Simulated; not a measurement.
# C2H5FS: one molecule under many settings

How do the results and run time of C2H5FS respond when the settings are drawn wide?

Computed with an electronic-structure code, Gaussian basis. Level: the settings change from run to run.

### 1 The molecule

The structure was relaxed beforehand with PBE0-D4 in a triple-zeta def2 set.

SMILES `CC(F)S`, 9 atoms, charge 0, spin multiplicity 1.

Atoms are counted from 1 here; the program's logs count them from 0.

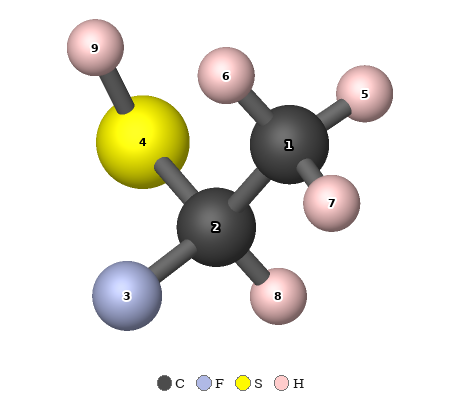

The geometry (carbon dark grey, fluorine light blue, sulfur yellow, hydrogen pink); atoms are numbered from 1 in the order of the file.

### 2 r2SCAN/6-31G*

Set apart from the defaults: charge -1, multiplicity 2, density fitting with def2-universal-jkfit.

File in.yaml:

```yaml
crystal:
  periodic: [false, false, false]
  atoms:
    - {symbol: C, position_ang: [0.156826, 0.601497, -0.697397]}
    - {symbol: C, position_ang: [0.249683, -0.645462, 0.141710]}
    - {symbol: F, position_ang: [1.413389, -0.590474, 0.888161]}
    - {symbol: S, position_ang: [-1.178973, -0.935042, 1.197798]}
    - {symbol: H, position_ang: [-0.718583, 0.558807, -1.345350]}
    - {symbol: H, position_ang: [0.080015, 1.483391, -0.058039]}
    - {symbol: H, position_ang: [1.053539, 0.697942, -1.313298]}
    - {symbol: H, position_ang: [0.313429, -1.542835, -0.481404]}
    - {symbol: H, position_ang: [-1.280824, 0.325877, 1.650719]}
basis:
  gaussian: {orbitals: "6-31G*", fitting: {mean_field: def2-universal-jkfit}}
total_charge: -1
magnetization: {spin_polarized: true, initial_magnetization: 1}
hamiltonian: {xc: {name: r2SCAN}}
output: {forces: true}
```

Started as:

```bash
$ dft run in.yaml --threads 2 --pin off --events-out ev --progress --plain --max-ram 4352MiB
```

Standard output:

```text
Functional definition: r2SCAN
  name "r2SCAN"
  cite "Furness, Kaplan, Ning, Perdew & Sun, J. Phys. Chem. Lett. 11, 8208 (2020) doi:10.1021/acs.jpclett.0c02405"
  cite "Furness, Kaplan, Ning, Perdew & Sun, J. Phys. Chem. Lett. 11, 9248 (2020) doi:10.1021/acs.jpclett.0c03077"
  parent r2scan
  parameter k0 = 0.174
  parameter k1 = 0.065
  parameter a1 = 4.9479
  exchange = r2scan_x(k0 = k0, k1 = k1, a1 = a1)
  correlation = r2scan_c
445 factors; integrals over basis functions are off by at most 6.8e-2 eV
mean field evaluation 1: about -15698.2086 eV, gradient 2.4e1 eV
mean field evaluation 2: about -15695.6080 eV, gradient 3.5e1 eV
mean field evaluation 4: about -15700.9284 eV, gradient 2.0e0 eV
mean field evaluation 8: about -15700.9510 eV, gradient 4.7e-2 eV
mean field evaluation 16: about -15700.9510 eV, gradient 1.0e-4 eV
mean field -15700.95101481 eV, -576.9993073076 hartree, gradient 4.9e-5 eV, S^2 0.752194; 2 other end points of the search recorded, 0 dependent functions left out
the calculation of the forces begins
reference -15700.95102206 eV, -576.9993075740 hartree; 22, 21 occupied and 52, 53 virtual orbitals, 445 factors
Total energy: -15700.95102206 eV, -576.9993075740 hartree
Atom 0 at     0.156826     0.601497    -0.697397 Å, force     0.657146     0.141485    -0.576082 eV/Å
Atom 1 at     0.249683    -0.645462     0.141710 Å, force     0.033672     1.032875    -0.740842 eV/Å
Atom 2 at     1.413389    -0.590474     0.888161 Å, force     1.477608     0.272709     0.497796 eV/Å
Atom 3 at    -1.178973    -0.935042     1.197798 Å, force    -2.875223    -5.026122     0.704070 eV/Å
Atom 4 at    -0.718583     0.558807    -1.345350 Å, force    -0.258238    -0.110794    -0.174546 eV/Å
Atom 5 at     0.080015     1.483391    -0.058039 Å, force    -0.226047     0.227181     0.540574 eV/Å
Atom 6 at     1.053539     0.697942    -1.313298 Å, force     0.244338     0.209230    -0.262509 eV/Å
Atom 7 at     0.313429    -1.542835    -0.481404 Å, force    -0.173503    -0.143748    -0.055343 eV/Å
Atom 8 at    -1.280824     0.325877     1.650719 Å, force     1.120247     3.397183     0.066883 eV/Å
Dipole moment:     0.616777     0.366933    -0.572551 e Å
```

It took 6.5 s on 2 threads of Intel Xeon at 2.50GHz, shared host.

Largest force 5.833 eV/Å, ⟨S²⟩ 0.752.

### 3 B97/STO-3G

Options: atoms shaken by 0.15 Å.

File in.yaml:

```yaml
crystal:
  periodic: [false, false, false]
  atoms:
    - {symbol: C, position_ang: [0.247903, 0.636319, -0.707471]}
    - {symbol: C, position_ang: [0.233291, -0.595523, 0.256262]}
    - {symbol: F, position_ang: [1.104539, -0.321879, 0.587330]}
    - {symbol: S, position_ang: [-1.140738, -0.977133, 1.369011]}
    - {symbol: H, position_ang: [-0.655043, 0.695847, -1.387938]}
    - {symbol: H, position_ang: [0.243596, 1.302342, -0.197921]}
    - {symbol: H, position_ang: [1.373373, 0.883408, -1.277758]}
    - {symbol: H, position_ang: [0.112770, -1.746034, -0.347836]}
    - {symbol: H, position_ang: [-1.328958, 0.335626, 1.766769]}
basis:
  gaussian: {orbitals: STO-3G}
hamiltonian: {xc: {name: B97}}
output: {forces: true}
```

Launched as before.

Standard output:

```text
Functional definition: B97
  name "B97"
  cite "Becke, J. Chem. Phys. 107, 8554 (1997) doi:10.1063/1.475007"
  parameter cx = 0.1943
  parameter cx0 = 0.8094
  parameter cx1 = 0.5073
  parameter cx2 = 0.7481
  parameter css0 = 0.1737
  parameter css1 = 2.3487
  parameter css2 = -2.4868
  parameter cos0 = 0.9454
  parameter cos1 = 0.7471
  parameter cos2 = -4.5961
  exchange = spin_sum(e_x_unif_s*poly(b97_u_x, cx0, cx1, cx2)) + cx*exact_x
  correlation = spin_sum(e_c_pw_same_spin*poly(b97_u_same, css0, css1, css2))
      + integral(e_c_pw_opposite_spin*poly(b97_u_opposite, cos0, cos1, cos2))
385 factors; integrals over basis functions are off by at most 2.8e-5 eV
mean field evaluation 1: about -15503.5303 eV, gradient 2.1e1 eV
mean field evaluation 2: about -15503.1807 eV, gradient 2.4e1 eV
mean field evaluation 4: about -15505.0718 eV, gradient 6.4e-1 eV
mean field evaluation 8: about -15505.0487 eV, gradient 2.6e-2 eV
mean field -15505.04873603 eV, -569.8000313497 hartree, gradient 3.5e-5 eV, S^2 0.000000; 0 other end points of the search recorded, 0 dependent functions left out
the calculation of the forces begins
reference -15505.04874883 eV, -569.8000318199 hartree; 21, 21 occupied and 8, 8 virtual orbitals, 385 factors
Total energy: -15505.04874883 eV, -569.8000318199 hartree
Atom 0 at     0.247903     0.636319    -0.707471 Å, force    -2.581861   -13.064726   -20.453670 eV/Å
Atom 1 at     0.233291    -0.595523     0.256262 Å, force   -59.018544   -20.307293   -28.015228 eV/Å
Atom 2 at     1.104539    -0.321879     0.587330 Å, force    66.420952    14.050471    30.830884 eV/Å
Atom 3 at    -1.140738    -0.977133     1.369011 Å, force    -2.012669     1.088774     1.486591 eV/Å
Atom 4 at    -0.655043     0.695847    -1.387938 Å, force     1.404318     0.486085    -0.064176 eV/Å
Atom 5 at     0.243596     1.302342    -0.197921 Å, force    -0.991137    17.729950    13.933840 eV/Å
Atom 6 at     1.373373     0.883408    -1.277758 Å, force    -4.140906    -2.143598     1.424052 eV/Å
Atom 7 at     0.112770    -1.746034    -0.347836 Å, force     0.976683     2.710949     0.729668 eV/Å
Atom 8 at    -1.328958     0.335626     1.766769 Å, force    -0.056838    -0.550611     0.128040 eV/Å
Dipole moment:     0.210717     0.191090     0.062037 e Å
```

It took 2.9 s on 2 threads of Intel Xeon at 2.50GHz, shared host.

Largest force 74.563 eV/Å, dipole 1.40 D.

### 4 PBEsol/ANO-RCC-VTZP

This run has unrestricted orbitals, finite nuclei, D3(BJ) dispersion.

File in.yaml:

```yaml
crystal:
  periodic: [false, false, false]
  atoms:
    - {symbol: C, position_ang: [0.156826, 0.601497, -0.697397]}
    - {symbol: C, position_ang: [0.249683, -0.645462, 0.141710]}
    - {symbol: F, position_ang: [1.413389, -0.590474, 0.888161]}
    - {symbol: S, position_ang: [-1.178973, -0.935042, 1.197798]}
    - {symbol: H, position_ang: [-0.718583, 0.558807, -1.345350]}
    - {symbol: H, position_ang: [0.080015, 1.483391, -0.058039]}
    - {symbol: H, position_ang: [1.053539, 0.697942, -1.313298]}
    - {symbol: H, position_ang: [0.313429, -1.542835, -0.481404]}
    - {symbol: H, position_ang: [-1.280824, 0.325877, 1.650719]}
basis:
  gaussian: {orbitals: ANO-RCC-VTZP, nuclear_model: gaussian}
magnetization: {spin_polarized: true, initial_magnetization: 0}
hamiltonian: {xc: {name: PBEsol}, dispersion: d3bj}
output: {forces: true}
```

Same command.

Standard output:

```text
Functional definition: PBEsol
  name "PBEsol"
  cite "Perdew et al., Phys. Rev. Lett. 100, 136406 (2008) doi:10.1103/PhysRevLett.100.136406"
  cite "Perdew, Burke & Ernzerhof, Phys. Rev. Lett. 77, 3865 (1996) doi:10.1103/PhysRevLett.77.3865"
  parent pbesol
  exchange = pbesol_x
  correlation = pbesol_c
1270 factors; their error is unknown
mean field evaluation 1: about -15690.2818 eV, gradient 4.2e1 eV
mean field evaluation 2: about -15676.0162 eV, gradient 6.5e1 eV
mean field evaluation 4: about -15698.3622 eV, gradient 5.7e0 eV
mean field evaluation 8: about -15698.5197 eV, gradient 1.2e-1 eV
mean field evaluation 16: about -15698.4700 eV, gradient 1.9e-4 eV
mean field -15698.46998434 eV, -576.9081311193 hartree, gradient 2.1e-5 eV, S^2 0.000000; 0 other end points of the search recorded, 0 dependent functions left out
the calculation of the forces begins
reference -15698.47004562 eV, -576.9081333713 hartree; 21, 21 occupied and 173, 173 virtual orbitals, 1270 factors
Total energy: -15698.52945144 eV, -576.9103164950 hartree
Relativity: scalar
Atom 0 at     0.156826     0.601497    -0.697397 Å, force    -0.001722    -0.194895     0.120504 eV/Å
Atom 1 at     0.249683    -0.645462     0.141710 Å, force    -0.173557     0.279051    -0.060299 eV/Å
Atom 2 at     1.413389    -0.590474     0.888161 Å, force     0.349465     0.008554     0.219549 eV/Å
Atom 3 at    -1.178973    -0.935042     1.197798 Å, force    -0.136646    -0.403946    -0.018658 eV/Å
Atom 4 at    -0.718583     0.558807    -1.345350 Å, force    -0.242248    -0.005412    -0.183235 eV/Å
Atom 5 at     0.080015     1.483391    -0.058039 Å, force    -0.031082     0.244007     0.190769 eV/Å
Atom 6 at     1.053539     0.697942    -1.313298 Å, force     0.249598     0.026754    -0.174675 eV/Å
Atom 7 at     0.313429    -1.542835    -0.481404 Å, force    -0.009572    -0.302175    -0.187266 eV/Å
Atom 8 at    -1.280824     0.325877     1.650719 Å, force    -0.004236     0.348062     0.093312 eV/Å
Dipole moment:    -0.114963     0.218319    -0.319535 e Å
```

Wall time 14 s (2 threads of Intel Xeon at 2.50GHz, shared host).

Largest force 0.427 eV/Å, dipole 1.94 D, ⟨S²⟩ 0.000.

### 5 BLYP/6-31++G**

Set apart from the defaults: multiplicity 3, atoms shaken by 0.03 Å, a point charge of -1.00 e beside it.

File in.yaml:

```yaml
crystal:
  periodic: [false, false, false]
  atoms:
    - {symbol: C, position_ang: [0.091713, 0.601832, -0.702681]}
    - {symbol: C, position_ang: [0.259990, -0.626556, 0.155982]}
    - {symbol: F, position_ang: [1.441629, -0.546728, 0.922154]}
    - {symbol: S, position_ang: [-1.185293, -0.907014, 1.216230]}
    - {symbol: H, position_ang: [-0.685887, 0.536093, -1.359083]}
    - {symbol: H, position_ang: [0.072091, 1.462849, -0.084552]}
    - {symbol: H, position_ang: [1.060368, 0.715502, -1.321496]}
    - {symbol: H, position_ang: [0.266858, -1.561808, -0.497599]}
    - {symbol: H, position_ang: [-1.256532, 0.324400, 1.615714]}
basis:
  gaussian: {orbitals: "6-31++G**", point_charges: [{charge: -1.00, position_ang: [4.999, 0.185, 0.991]}]}
magnetization: {spin_polarized: true, initial_magnetization: 2}
hamiltonian: {xc: {name: BLYP}}
output: {forces: true}
```

Launched as before.

Standard output:

```text
Functional definition: BLYP
  name "BLYP"
  cite "Becke, Phys. Rev. A 38, 3098 (1988) doi:10.1103/PhysRevA.38.3098"
  cite "Lee, Yang & Parr, Phys. Rev. B 37, 785 (1988) doi:10.1103/PhysRevB.37.785"
  parameter beta = 0.0042
  parameter a = 0.04918
  parameter b = 0.132
  parameter c = 0.2533
  parameter d = 0.349
  exchange = b88_x(beta = beta)
  correlation = lyp_c(a = a, b = b, c = c, d = d)
1099 factors; their error is unknown
mean field evaluation 1: about -15687.8920 eV, gradient 5.0e1 eV
mean field evaluation 2: about -15635.3776 eV, gradient 1.0e2 eV
mean field evaluation 4: about -15690.9295 eV, gradient 3.4e1 eV
mean field evaluation 8: about -15700.4912 eV, gradient 1.4e0 eV
mean field evaluation 16: about -15700.4442 eV, gradient 2.3e-3 eV
mean field evaluation 32: about -15695.4369 eV, gradient 2.1e1 eV
mean field -15700.44418605 eV, -576.9806816942 hartree, gradient 3.0e-5 eV, S^2 2.002328; 6 other end points of the search recorded, 0 dependent functions left out
the calculation of the forces begins
reference -15700.44454151 eV, -576.9806947571 hartree; 22, 20 occupied and 88, 90 virtual orbitals, 1099 factors
Total energy: -15700.44454151 eV, -576.9806947571 hartree
Atom 0 at     0.091713     0.601832    -0.702681 Å, force     4.294248    -0.167748     0.399727 eV/Å
Atom 1 at     0.259990    -0.626556     0.155982 Å, force     1.894724    -0.332260    -2.313748 eV/Å
Atom 2 at     1.441629    -0.546728     0.922154 Å, force    -0.578006    -0.065016     0.042915 eV/Å
Atom 3 at    -1.185293    -0.907014     1.216230 Å, force    -2.370393    -5.342247     0.573637 eV/Å
Atom 4 at    -0.685887     0.536093    -1.359083 Å, force    -2.641588    -0.153313    -1.963955 eV/Å
Atom 5 at     0.072091     1.462849    -0.084552 Å, force    -0.406809     1.319014     0.790981 eV/Å
Atom 6 at     1.060368     0.715502    -1.321496 Å, force    -1.051130    -0.282417     0.648119 eV/Å
Atom 7 at     0.266858    -1.561808    -0.497599 Å, force     0.264227     0.690591     0.893562 eV/Å
Atom 8 at    -1.256532     0.324400     1.615714 Å, force     0.606562     4.316580     0.971488 eV/Å
Dipole moment:     0.243431     0.188533    -0.206383 e Å
```

Wall time 12 s (2 threads of Intel Xeon at 2.50GHz, shared host).

Largest force 5.873 eV/Å, dipole 1.78 D, ⟨S²⟩ 2.002.

### 6 wB97X/x2c-TZVPPall

Set apart from the defaults: charge -1, multiplicity 2.

File in.yaml:

```yaml
crystal:
  periodic: [false, false, false]
  atoms:
    - {symbol: C, position_ang: [0.156826, 0.601497, -0.697397]}
    - {symbol: C, position_ang: [0.249683, -0.645462, 0.141710]}
    - {symbol: F, position_ang: [1.413389, -0.590474, 0.888161]}
    - {symbol: S, position_ang: [-1.178973, -0.935042, 1.197798]}
    - {symbol: H, position_ang: [-0.718583, 0.558807, -1.345350]}
    - {symbol: H, position_ang: [0.080015, 1.483391, -0.058039]}
    - {symbol: H, position_ang: [1.053539, 0.697942, -1.313298]}
    - {symbol: H, position_ang: [0.313429, -1.542835, -0.481404]}
    - {symbol: H, position_ang: [-1.280824, 0.325877, 1.650719]}
basis:
  gaussian: {orbitals: x2c-TZVPPall}
total_charge: -1
magnetization: {spin_polarized: true, initial_magnetization: 1}
hamiltonian: {xc: {name: wB97X}}
output: {forces: true}
```

The command is unchanged.

Standard output:

```text
Functional definition: wB97X
  name "wB97X"
  cite "Chai & Head-Gordon, J. Chem. Phys. 128, 084106 (2008) doi:10.1063/1.2834918"
  cite "Becke, J. Chem. Phys. 107, 8554 (1997) doi:10.1063/1.475007"
  parameter omega = 0.3/bohr
  parameter cx = 0.157706
  parameter cx1 = 0.726479
  parameter cx2 = 1.04760
  parameter cx3 = -5.70635
  parameter cx4 = 13.2794
  parameter css1 = -4.33879
  parameter css2 = 18.2308
  parameter css3 = -31.7430
  parameter css4 = 17.2901
  parameter cos1 = 2.37031
  parameter cos2 = -11.3995
  parameter cos3 = 6.58405
  parameter cos4 = -3.78132
  # The coefficients of nought are those of the uniform gas.
  exchange = spin_sum(e_x_unif_sr(omega)*poly(b97_u_x, 1 - cx, cx1, cx2, cx3, cx4)) + cx*exact_x_sr(omega)
      + exact_x_lr(omega)
  correlation = spin_sum(e_c_pw_same_spin*poly(b97_u_same, 1, css1, css2, css3, css4))
      + integral(e_c_pw_opposite_spin*poly(b97_u_opposite, 1, cos1, cos2, cos3, cos4))
1115 factors; their error is unknown
254 factors; integrals over basis functions are off by at most 1.2e-5 eV
mean field evaluation 1: about -15737.1429 eV, gradient 2.2e1 eV
mean field evaluation 2: about -15738.1752 eV, gradient 1.9e1 eV
mean field evaluation 4: about -15739.4698 eV, gradient 1.3e0 eV
mean field evaluation 8: about -15739.5128 eV, gradient 3.0e-1 eV
mean field evaluation 16: about -15739.5244 eV, gradient 7.6e-3 eV
mean field evaluation 32: about -15739.5244 eV, gradient 6.8e-5 eV
mean field -15739.52439544 eV, -578.4168528996 hartree, gradient 5.0e-5 eV, S^2 0.753320; 4 other end points of the search recorded, 0 dependent functions left out
the calculation of the forces begins
reference -15739.52437772 eV, -578.4168522483 hartree; 22, 21 occupied and 183, 184 virtual orbitals, 1115 factors
Total energy: -15739.52437772 eV, -578.4168522483 hartree
Relativity: scalar
Atom 0 at     0.156826     0.601497    -0.697397 Å, force     0.535326     0.202393    -0.355603 eV/Å
Atom 1 at     0.249683    -0.645462     0.141710 Å, force    -0.556925     0.628965    -0.295512 eV/Å
Atom 2 at     1.413389    -0.590474     0.888161 Å, force     1.009500     0.071382     0.323353 eV/Å
Atom 3 at    -1.178973    -0.935042     1.197798 Å, force    -1.283966    -4.119766    -0.259839 eV/Å
Atom 4 at    -0.718583     0.558807    -1.345350 Å, force    -0.131772    -0.087671     0.010779 eV/Å
Atom 5 at     0.080015     1.483391    -0.058039 Å, force    -0.215603     0.062010     0.223932 eV/Å
Atom 6 at     1.053539     0.697942    -1.313298 Å, force     0.076490     0.055498    -0.105281 eV/Å
Atom 7 at     0.313429    -1.542835    -0.481404 Å, force    -0.113375     0.095047     0.142458 eV/Å
Atom 8 at    -1.280824     0.325877     1.650719 Å, force     0.680325     3.092141     0.315712 eV/Å
Dipole moment:     0.497392    -0.029321    -0.572330 e Å
```

Wall time 67 s (2 threads of Intel Xeon at 2.50GHz, shared host); peak memory 0.93 GiB.

Largest force 4.323 eV/Å, ⟨S²⟩ 0.753.

### 7 PBE0-DH/def2-TZVPD

Set apart from the defaults: charge -1, multiplicity 2, high accuracy, the search for lower states set to off.

in.yaml: that of step 6 with these lines changed.

```diff
@@ -13,6 +13,8 @@
 basis:
-  gaussian: {orbitals: x2c-TZVPPall}
+  gaussian: {orbitals: def2-TZVPD}
 total_charge: -1
 magnetization: {spin_polarized: true, initial_magnetization: 1}
-hamiltonian: {xc: {name: wB97X}}
+hamiltonian: {xc: {name: PBE0-DH}}
+accuracy: high
+scf: {lower_state_search: off}
 output: {forces: true}
```

Same command.

Standard output:

```text
Functional definition: PBE0-DH
  name "PBE0-DH"
  cite "Brémond & Adamo, J. Chem. Phys. 135, 024106 (2011) doi:10.1063/1.3604569"
  cite "Perdew, Burke & Ernzerhof, Phys. Rev. Lett. 77, 3865 (1996) doi:10.1103/PhysRevLett.77.3865"
  parameter a = 1/2
  parameter c = 1/8
  exchange = (1 - a)*pbe_x + a*exact_x
  correlation = (1 - c)*pbe_c + c*(mp2_os + mp2_ss)
these checks for a lower state are left out or cut short: starts, cluster_reference, orbital_swaps, neighbouring_geometries, increment
3397 factors; integrals over basis functions are off by at most 4.1e-9 eV
mean field evaluation 1: about -15693.9926 eV, gradient 2.2e1 eV
mean field evaluation 2: about -15694.0414 eV, gradient 2.2e1 eV
mean field evaluation 4: about -15696.3859 eV, gradient 1.9e0 eV
mean field evaluation 8: about -15696.4248 eV, gradient 1.7e-1 eV
mean field evaluation 16: about -15696.4331 eV, gradient 2.9e-2 eV
mean field evaluation 32: about -15696.4335 eV, gradient 2.8e-4 eV
mean field -15696.43347871 eV, -576.8332909180 hartree, gradient 5.8e-8 eV, S^2 0.750181; 0 other end points of the search recorded, 0 dependent functions left out
8 core orbitals not correlated: weight in the atoms' cores, before any rotation towards them, 1.000 or more for the frozen orbitals, at most 0.000 for the correlated occupied ones
reference -15696.43348116 eV, -576.8332910078 hartree; 14, 13 occupied and 183, 184 virtual orbitals, 3397 factors
second order -25.77086416 eV of doubles, -0.00000000 eV of singles
the calculation of the forces begins
Total energy: -15699.65483918 eV, -576.9516737315 hartree
Atom 0 at     0.156826     0.601497    -0.697397 Å, force     0.060381     0.032514     0.058897 eV/Å
Atom 1 at     0.249683    -0.645462     0.141710 Å, force    -0.473201    -0.180978     0.140655 eV/Å
Atom 2 at     1.413389    -0.590474     0.888161 Å, force     0.241289    -0.007657    -0.063720 eV/Å
Atom 3 at    -1.178973    -0.935042     1.197798 Å, force     0.190289     0.001206    -0.208012 eV/Å
Atom 4 at    -0.718583     0.558807    -1.345350 Å, force     0.033886     0.011116     0.073081 eV/Å
Atom 5 at     0.080015     1.483391    -0.058039 Å, force    -0.048914    -0.107002    -0.067171 eV/Å
Atom 6 at     1.053539     0.697942    -1.313298 Å, force     0.040213    -0.004888    -0.051113 eV/Å
Atom 7 at     0.313429    -1.542835    -0.481404 Å, force     0.093855     0.130222     0.017189 eV/Å
Atom 8 at    -1.280824     0.325877     1.650719 Å, force    -0.137799     0.125466     0.100194 eV/Å
Dipole moment:     2.257208     0.157486    -1.728239 e Å
Checks for a lower state left out: starts, cluster_reference, orbital_swaps, neighbouring_geometries, increment
```

Wall time 5.2 min (2 threads of Intel Xeon at 2.50GHz, shared host); peak memory 1.6 GiB.

Largest force 0.526 eV/Å, ⟨S²⟩ 0.750.

[end of part 1 of 2]
